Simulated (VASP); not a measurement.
# Band structure of PbSe, by element

Clausthalite (PbSe) (space group Fm3̄m, No. 225), a = 6.121 Å. A TB-mBJ calculation by VASP (a plane-wave cutoff of 350 eV and 6 × 6 × 6 k-points). The size of the dots shows how much of each state lies on each element, as shares of the weight projected on atoms.

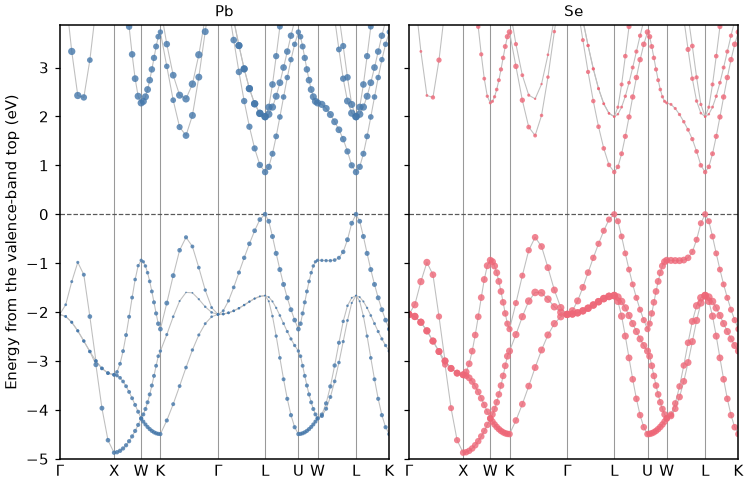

At the valence-band top, at L, 63 % of the weight lies on Se and 37 % on Pb. At the conduction-band bottom, at L, 68 % of the weight lies on Pb and 32 % on Se. Both band edges lie at L on this path. The gap is 0.86 eV and direct on this path, to within 0.01 eV. Spin–orbit coupling is left out; with Pb in the crystal it would split and shift some of these bands, gaps included.

Run time: 54 s on 4 MPI ranks of AMD EPYC 7R43 (Zen 3), shared host (VASP, SCF and bands, TB-mBJ, PbSe, 2 atoms, k-mesh 6×6×6, cutoff 350 eV).
